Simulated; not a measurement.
# Majority and minority states of Ba₂YRuO₆

Ba₂YRuO₆ in the cubic space group Fm3̄m, with a = 8.339 Å. An r²SCAN calculation by the program (a plane-wave cutoff of 500 eV and 6 × 6 × 6 k-points); the density of states was taken on 8 × 8 × 8 k-points. Moments: Ru 1.6 μB, on a single atom of the cell. Other orders can lie lower.

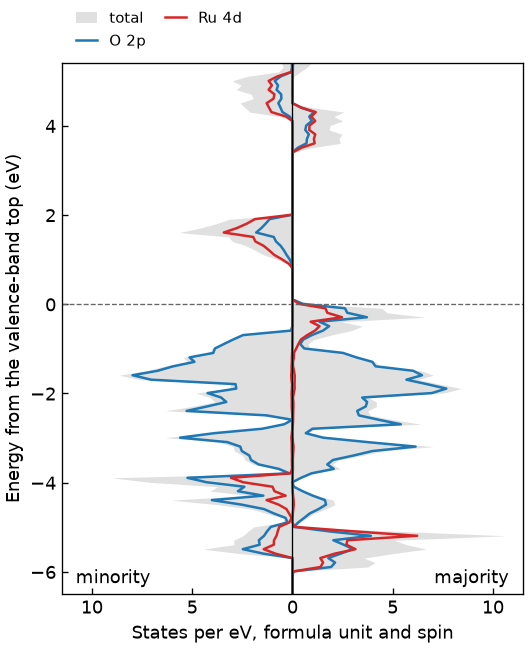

The net spin moment, the surplus of filled majority states, is 3.00 μB per formula unit. The gap is 0.8 eV wide, both spins counted. Averaged over filled and empty states, the Ru 4d states of the two spins are centred at −3.0 and −0.9 eV, an exchange splitting of 2.1 eV.

r²SCAN as a rule gives too small a gap.

The run (SCF, states at listed k-points, bands and DOS, r2SCAN, spin-polarised, Ba2YRuO6, 10 atoms, k-mesh 6×6×6, cutoff 500 eV, dense mesh 8×8×8) took 37 s on 4 threads of AMD EPYC 9R14 (Zen 4), shared host.
